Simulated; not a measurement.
# LaSiIr (P2_13): relaxation of cell and ions, by script

What cell does LaSiIr (P2_13) relax to? Wanted for LaSiIr (P2_13): a relaxation of cell and ions.

Computed with the Python package of the program. Level of theory: DFT r2SCAN+D3(BJ) with three-body term, plane waves, PAW.

## Step 1: The structure

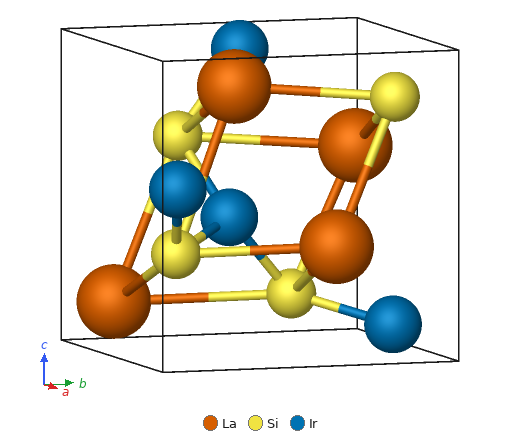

The structure that the script starts from, seen slightly off an axis (lanthanum orange, silicon yellow, iridium blue). Atoms on cell faces are repeated.

No structure file is read: the coordinates are typed or built in the script.

## Step 2: The script

lasiir.py reads:

```python
from pathlib import Path
import argparse

import dft
from ase import Atoms
from ase.io import write
import numpy as np

parser = argparse.ArgumentParser(description="Relax cell and ions of LaSiIr.")
parser.add_argument("--cutoff", type=float, default=650.0, help="plane-wave cutoff (eV)")
parser.add_argument("--functional", required=True, help="exchange-correlation functional")
parser.add_argument("--vdw", required=True, help="dispersion correction")
parser.add_argument("--occupations", required=True, help="how the bands are filled")
parser.add_argument("--mesh", type=int, nargs=3, required=True, help="k-point sampling")
parser.add_argument("--fmax", type=float, required=True, help="force threshold (eV/A)")
args = parser.parse_args()

def edges_and_angles(cell):
    cell = np.asarray(cell)
    a, b, c = np.linalg.norm(cell, axis=1)
    cosines = cell[1] @ cell[2] / (b * c), cell[0] @ cell[2] / (a * c), cell[0] @ cell[1] / (a * b)
    return (a, b, c, *np.degrees(np.arccos(cosines)))


def main() -> None:
    atoms = Atoms(
        ["La", "La", "La", "La", "Si", "Si", "Si", "Si", "Ir", "Ir", "Ir", "Ir"],
        scaled_positions=[
            (0.1325, 0.1325, 0.1325),
            (0.3675, 0.8675, 0.6325),
            (0.6325, 0.3675, 0.8675),
            (0.8675, 0.6325, 0.3675),
            (0.839, 0.839, 0.839),
            (0.661, 0.161, 0.339),
            (0.339, 0.661, 0.161),
            (0.161, 0.339, 0.661),
            (0.423, 0.423, 0.423),
            (0.077, 0.577, 0.923),
            (0.923, 0.077, 0.577),
            (0.577, 0.923, 0.077),
        ],
        cell=[
            (6.363, 0.0, 0.0),
            (0.0, 6.363, 0.0),
            (0.0, 0.0, 6.363),
        ],
        pbc=True,
    )
    xtal = dft.Crystal.from_ase(atoms)

    base = (
        xtal.calculation()
        .basis(args.cutoff)
        .functional(args.functional, dispersion=args.vdw)
        .occupations(args.occupations)
        .kpoints(*args.mesh)
        .relax(force_tolerance=args.fmax, fix_cell=["shape"])
        .potential_components()
    )
    steps = []


    def collect(event):
        if event["event"] == "relax_step":
            steps.append(event["data"])


    out = base.session().plan().execute(on_event=collect)
    r = out.report
    print("step   energy (eV)     max comp. (eV/A)   P (GPa)  SCF")
    for s in steps:
        print(f"{s['step']:4d} {s['lagrangian_ev']:15.5f} {s['allowed_force_max_ev_ang']:12.4f} {s['pressure_gpa']:10.3f} {s['n_scf']:5d}")

    first, last = steps[0], steps[-1]
    symbols = [site.symbol for site in out.lattice.sites]
    print(f"energy gained {first['lagrangian_ev'] - last['lagrangian_ev']:.4f} eV in {len(steps) - 1} steps")
    for label, vectors in (("before", first["cell_ang"]), ("after", out.lattice.cell_ang)):
        print(label, "a b c (A) {:.4f} {:.4f} {:.4f}  angles {:.2f} {:.2f} {:.2f}".format(*edges_and_angles(vectors)), f" V = {abs(np.linalg.det(vectors)):.3f} A^3")
    print("final stress xx yy zz (GPa, compression positive):", np.round(np.diag(r["stress_gpa"]), 3) + 0.0)

    relaxed = Atoms(symbols, positions=[site.position_ang for site in out.lattice.sites], cell=out.lattice.cell_ang, pbc=True)
    write("relaxed.extxyz", relaxed, format="extxyz")

    print("atom   start x y z (A)              end x y z (A)")
    for symbol, a, b in zip(symbols, first["positions_ang"], last["positions_ang"]):
        print(f"{symbol:3s}", " ".join(f"{v:8.4f}" for v in a), "  ", " ".join(f"{v:8.4f}" for v in b))

    print("%-22s %14.5f eV" % ("F = E - TS", r["free_energy_ev"]))
    print("%-22s %14.5f eV" % ("E", r["internal_energy_ev"]))
    print("%-22s %14.5f eV" % ("Harris-Foulkes", r["harris_foulkes_ev"]))
    print("%-22s %14.5f eV" % ("Fermi level", r["fermi_energy_ev"]))

    folder = Path(out.write_results("parts"))
    text = (folder / "v_comp_z.tsv").read_text().splitlines()
    rows = np.array([line.split() for line in text if not line.startswith("#")], dtype=float)
    print(text[0])
    print(np.array2string(rows[:: max(len(rows) // 12, 1)], precision=3, suppress_small=True))


if __name__ == "__main__":
    main()
```

## Step 3: The input behind the calls

The engine receives this input:

```yaml
crystal:
  lattice:
    - [6.363, 0.0, 0.0]
    - [0.0, 6.363, 0.0]
    - [0.0, 0.0, 6.363]
  atoms:
    - { symbol: La, position: [0.1325, 0.1325, 0.1325] }
    - { symbol: La, position: [0.36749999999999994, 0.8675, 0.6324999999999998] }
    - { symbol: La, position: [0.6324999999999998, 0.36749999999999994, 0.8675] }
    - { symbol: La, position: [0.8675, 0.6324999999999998, 0.36749999999999994] }
    - { symbol: Si, position: [0.8389999999999999, 0.8389999999999999, 0.8389999999999999] }
    - { symbol: Si, position: [0.661, 0.16099999999999998, 0.339] }
    - { symbol: Si, position: [0.339, 0.661, 0.16099999999999998] }
    - { symbol: Si, position: [0.16099999999999998, 0.339, 0.661] }
    - { symbol: Ir, position: [0.423, 0.423, 0.423] }
    - { symbol: Ir, position: [0.077, 0.577, 0.923] }
    - { symbol: Ir, position: [0.923, 0.077, 0.577] }
    - { symbol: Ir, position: [0.577, 0.923, 0.077] }
basis:
  ecutwfc: 650.0
kpoints:
  mp_grid:
    grid: [5, 5, 5]
hamiltonian:
  xc: r2scan
  dispersion: d3bjatm
scf:
  occupations:
    method: fermi_dirac
relax:
  f_tol: 0.05
  cell:
    fix: [shape]
output:
  write_potential_components: true
```

## Step 4: The run

Launch:

```sh
$ python lasiir.py --functional r2scan --vdw d3bjatm --occupations Fermi-Dirac --mesh 5 5 5 --fmax 0.05
```

Output:

```text
step   energy (eV)     max comp. (eV/A)   P (GPa)  SCF
   1    -75425.34295       0.1310      1.647     8
   2    -75425.38575       0.0368     -0.677     7
   3    -75425.39000       0.0450      0.249     7
   4    -75425.39293       0.0064     -0.024     7
   5    -75425.39319       0.0064     -0.024     6
energy gained 0.0502 eV in 4 steps
before a b c (A) 6.3630 6.3630 6.3630  angles 90.00 90.00 90.00  V = 257.624 A^3
after a b c (A) 6.3909 6.3909 6.3909  angles 90.00 90.00 90.00  V = 261.033 A^3
final stress xx yy zz (GPa, compression positive): [-0.024 -0.024 -0.024]
atom   start x y z (A)              end x y z (A)
La    0.8431   0.8431   0.8431      0.8723   0.8723   0.8723
La    2.3384   5.5199   4.0246      2.3232   5.5187   4.0677
La    4.0246   2.3384   5.5199      4.0677   2.3232   5.5187
La    5.5199   4.0246   2.3384      5.5187   4.0677   2.3232
Si    5.3386   5.3386   5.3386      5.3844   5.3844   5.3844
Si    4.2059   1.0244   2.1571      4.2020   1.0065   2.1889
Si    2.1571   4.2059   1.0244      2.1889   4.2020   1.0065
Si    1.0244   2.1571   4.2059      1.0065   2.1889   4.2020
Ir    2.6915   2.6915   2.6915      2.7245   2.7245   2.7245
Ir    0.4900   3.6715   5.8730      0.4709   3.6664   5.9200
Ir    5.8730   0.4900   3.6715      5.9200   0.4709   3.6664
Ir    3.6715   5.8730   0.4900      3.6664   5.9200   0.4709
F = E - TS               -75425.39319 eV
E                        -75425.28337 eV
[...]
Fermi level                  13.73209 eV
# z_ang	v_loc[eV]	v_h[eV]	v_xc[eV]
[[  0.     -0.736   7.034 -12.312]
 [  0.473   0.581   4.734 -12.032]
 [  0.947   7.355  -1.887 -11.556]
 [  1.42   14.681  -7.383 -11.089]
 [  1.894  13.392  -6.517 -11.14 ]
 [  2.367   5.214  -0.018 -11.734]
 [  2.84   -0.126   5.764 -12.119]
 [  3.314  -0.685   6.898 -12.284]
 [  3.787   1.706   3.393 -11.956]
 [  4.261   9.539  -3.68  -11.366]
 [  4.734  15.328  -7.822 -11.071]
 [  5.207  11.607  -5.26  -11.224]
 [  5.681   3.276   1.782 -11.862]
 [  6.154  -0.509   6.481 -12.222]]
```

Run time: 1.7 min. Hardware: 1 thread of AMD EPYC 9R45 (Zen 5), shared host; peak memory 1.5 GiB.

relaxed.extxyz, as written:

```xyz
12
Lattice="6.390945210347522 0.0 0.0 0.0 6.390945210347522 -1.1940816493738276e-113 0.0 -1.1940816493738276e-113 6.390945210347522" Properties=species:S:1:pos:R:3 pbc="T T T"
La       0.87227453       0.87227453       0.87227453
La       2.32319807       5.51867068       4.06774714
La       4.06774714       2.32319807       5.51867068
La       5.51867068       4.06774714       2.32319807
Si       5.38439968       5.38439968       5.38439968
Si       4.20201813       1.00654553       2.18892708
Si       2.18892708       4.20201813       1.00654553
Si       1.00654553       2.18892708       4.20201813
Ir       2.72452829       2.72452829       2.72452829
Ir       0.47094432       3.66641692       5.92000089
Ir       5.92000089       0.47094432       3.66641692
Ir       3.66641692       5.92000089       0.47094432
```

## Step 5: The run's own record

From the engine's report, whether the script printed it or not:

```
                                                                  item         value
                                                     SCF cycles in all            35
                                                       k-points solved            11
                                                           plane waves          9795
                                                                 bands            77
                                                     valence electrons           128
                                                      free energy (eV)  -75425.39319
                                                      Fermi level (eV)        13.732
lowest empty less highest filled level on the mesh, by band count (eV)        -0.571
                              pressure (GPa; positive when compressed)         -0.02
```

## Step 6: Path of the relaxation

Relaxation path:

| step | energy from step 1 (eV/cell) | largest force component (eV/Å) | pressure (GPa) | volume (Å³) |
| --- | --- | --- | --- | --- |
| 1 | 0.0000 | 0.1310 | 1.65 | 257.62 |
| 2 | -0.0428 | 0.0368 | -0.68 | 262.37 |
| 3 | -0.0471 | 0.0450 | 0.25 | 260.36 |
| 4 | -0.0500 | 0.0064 | -0.02 | 261.03 |
| 5 | -0.0502 | 0.0064 | -0.02 | 261.03 |

Step 1 is the start. Step 5 repeats the geometry before it on a plane-wave basis chosen anew for that cell, so its energy need not be comparable with the rows above.

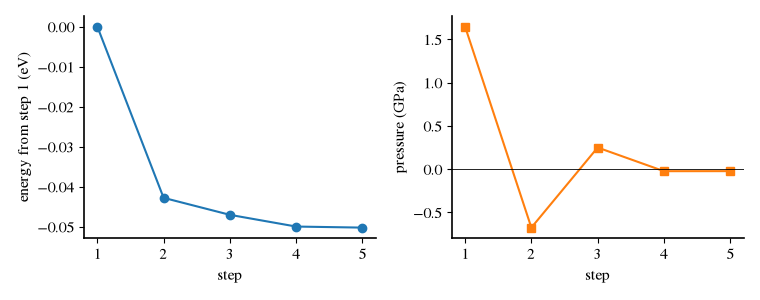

Energy and pressure along the relaxation.

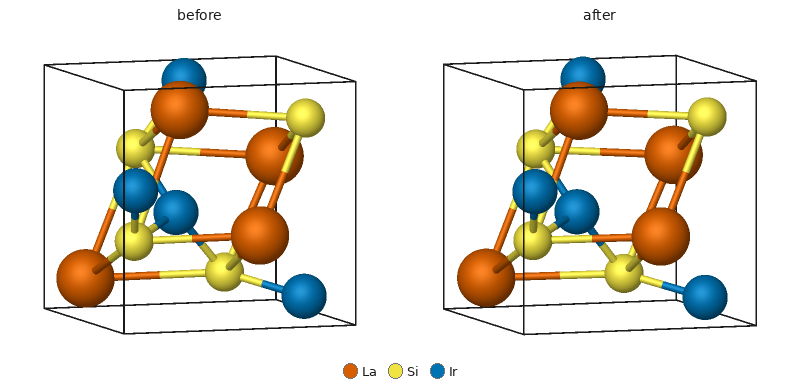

Before and after, at one scale. The change is too small to see at this scale.

|  | before | after | change |
| --- | --- | --- | --- |
| a (Å) | 6.363 | 6.391 | +0.4 % |
| b (Å) | 6.363 | 6.391 | +0.4 % |
| c (Å) | 6.363 | 6.391 | +0.4 % |
| volume (Å³/atom) | 21.47 | 21.75 | +1.3 % |
| shortest distance (Å) | 2.315 | 2.328 | +0.6 % |
| space group (0.01 Å) | P2_13 | P2_13 | same |

The run keeps the 12 symmetry operations of the start, so it could not have lowered the symmetry.

## Step 7: What came out

```
                                         quantity                                                                      value
                                      free energy                                        -75425.3932 eV (-6285.4494 eV/atom)
                          moves of the relaxation                                                                          3
energy gained (ahead of the last change of basis)                                                               4.2 meV/atom
                     last largest force component                                                                0.0064 eV/Å
                        relaxed conventional cell  a = 6.391 Å, b = 6.391 Å, c = 6.391 Å, α = 90.00°, β = 90.00°, γ = 90.00°
                           space group at the end                                                                      P2_13
```

What this shows: Over 3 moves the cell grew by 1.3 % in volume, and the space group stayed P2_13. The zero of the levels is a convention of the potentials, so an absolute Fermi energy is no work function. Energies along a relaxation are free energies. Rows at an unchanged volume are solved on a plane-wave basis chosen afresh for that cell, so the energy jumps there and such rows are no steps of the walk. Spin-orbit coupling, which matters for elements this heavy, is left out.
